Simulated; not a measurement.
Input file:

```
crystal:
  lattice:
    - [5.4384489087, -5.4384489087, 5.4384489087]
    - [-5.4384489087, 5.4384489087, 5.4384489087]
    - [-5.4384489087, -5.4384489087, -5.4384489087]
  atoms:
    - { symbol: Ga, position: [0.25, 0.2585753992, 0.5] }
    - { symbol: Ga, position: [0.5004495744, 0.2504495744, 0.2498222231] }
    - { symbol: Ga, position: [0.7506273513, 0.2501777769, 0.0006273513] }
    - { symbol: Ga, position: [-0.0004495744, 0.4993726487, 0.5] }
    - { symbol: Ga, position: [0.25, 0.4993726487, 0.2495504256] }
    - { symbol: Ga, position: [-0.0001777769, 0.2504495744, 0.7504495744] }
    - { symbol: Ga, position: [0.7493726487, 0.7495504256, 0.5] }
    - { symbol: Ga, position: [0.5001777769, 0.5006273513, 0.0006273513] }
    - { symbol: Ga, position: [0.7506273513, 0.5006273513, 0.7501777769] }
    - { symbol: Ga, position: [-0.0085753992, 0.7414246008, 0.2414246008] }
    - { symbol: Ga, position: [0.5085753992, 0.0, 0.5] }
    - { symbol: Ga, position: [0.25, 0.7495504256, -0.0006273513] }
    - { symbol: Ga, position: [0.7493726487, 0.0, 0.2495504256] }
    - { symbol: Ga, position: [0.5004495744, 0.7498222231, 0.7504495744] }
    - { symbol: Ga, position: [-0.0004495744, 0.0, -0.0006273513] }
    - { symbol: Ga, position: [0.25, 0.0, 0.7585753992] }
    - { symbol: S, position: [0.25, 0.0, 0.5] }
    - { symbol: P, position: [0.4987660616, 0.0, 0.2486282864] }
    - { symbol: P, position: [0.75, 0.0, 0.0] }
    - { symbol: P, position: [-0.0013717136, 0.2487660616, 0.5] }
    - { symbol: P, position: [0.25, 0.2487660616, 0.2486282864] }
    - { symbol: P, position: [-0.0013717136, 0.0, 0.7487660616] }
    - { symbol: P, position: [0.75, 0.5, 0.5] }
    - { symbol: P, position: [0.5013717136, 0.2513717136, 0.0001377753] }
    - { symbol: P, position: [0.7501377753, 0.2513717136, 0.7513717136] }
    - { symbol: P, position: [0.0012339384, 0.4998622247, 0.2512339384] }
    - { symbol: P, position: [0.4987660616, 0.7486282864, 0.5] }
    - { symbol: P, position: [0.25, 0.5, 0.0] }
    - { symbol: P, position: [0.7498622247, 0.7512339384, 0.2512339384] }
    - { symbol: P, position: [0.5013717136, 0.5001377753, 0.7513717136] }
    - { symbol: P, position: [0.0012339384, 0.7512339384, -0.0001377753] }
    - { symbol: P, position: [0.25, 0.7486282864, 0.7487660616] }
  host:
    lattice:
      - [0.0, 2.7192244544, 2.7192244544]
      - [2.7192244544, 0.0, 2.7192244544]
      - [2.7192244544, 2.7192244544, 0.0]
    atoms:
      - { symbol: Ga, position: [0.0, 0.0, 0.0] }
      - { symbol: P, position: [0.25, 0.25, 0.25] }
total_charge: 1
basis:
  ecutwfc: 420
  xc_grid: 2
kpoints:
  mp_grid: { grid: [2, 2, 2], shift: [0.5, 0.5, 0.5] }
hamiltonian:
  xc: pbesol
scf:
  occupations: { method: gaussian, width: 0.02 }
output:
  forces: true
  stress: false
  eigenvalues: true
  charged_corrections:
    defect_position: [0.25, 0.0, 0.5]
    epsilon: [[12.621, 0.0, 0.0], [0.0, 12.621, 0.0], [0.0, 0.0, 12.621]]
  write_density: true
  write_potential: true
  elf: true
  volumetric_format: npy
relax:
  adjacent_minimum: "off"
  f_tol: 0.03
  max_steps: 40
```

Launched as:

```sh
dft run input.yaml --threads 8 --pin off --max-ram 16384MiB --backend cpu --events-out ev --progress --plain --runs-dir out
```

The calculation used an electronic-structure code, DFT PBEsol, scalar-relativistic, plane waves, PAW.

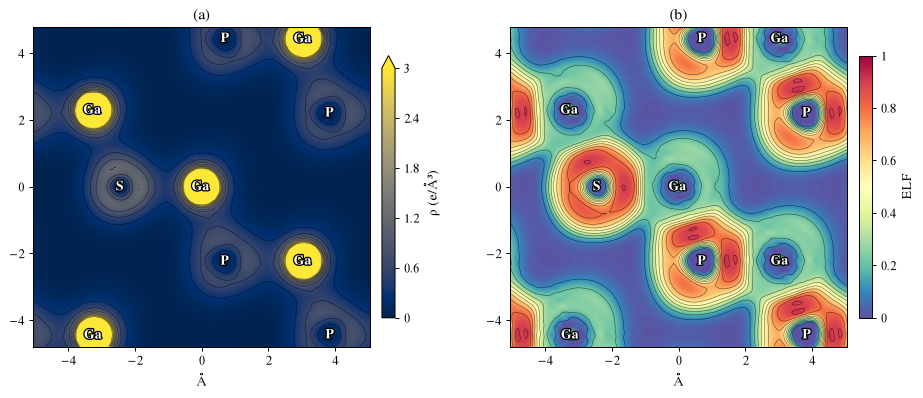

Ga16P15S (cell charge +1, with a compensating background) (cell with a defect). (a) valence electron density; (b) ELF on the (100) plane of the calculation cell.

The density is the valence pseudo-density of a PAW calculation; it isn't the true density close to the nuclei.

### Describe what can be read from this map.

Atoms in the plane: Ga, S and P. Ga–P (2.34 Å): ρ at the midpoint is about 0.54 e/Å³; the ELF peaks at about 0.90 in the valence shell of P, 0.7 Å from its nucleus, and is about 0.75 at the midpoint. Ga–S (2.43 Å): ρ at the midpoint is about 0.47 e/Å³, with its minimum of 0.4 e/Å³ about 1.1 Å from Ga; the ELF peaks at about 0.90 in the valence shell of S, 0.8 Å from its nucleus, and is about 0.65 at the midpoint. The density dies away to nearly zero in the voids.

### Metal or insulator at this level of theory?

It is gapped, with a Kohn–Sham gap of 2.2 eV on the k-point mesh, an upper bound to the gap of this method.

Time and hardware: the PBEsol relaxation behind this (32 atoms in its input) took 15 s on 8 threads of Arm Neoverse V1, with a peak memory of 1.4 GiB. The machine was shared, and the program was a development build.
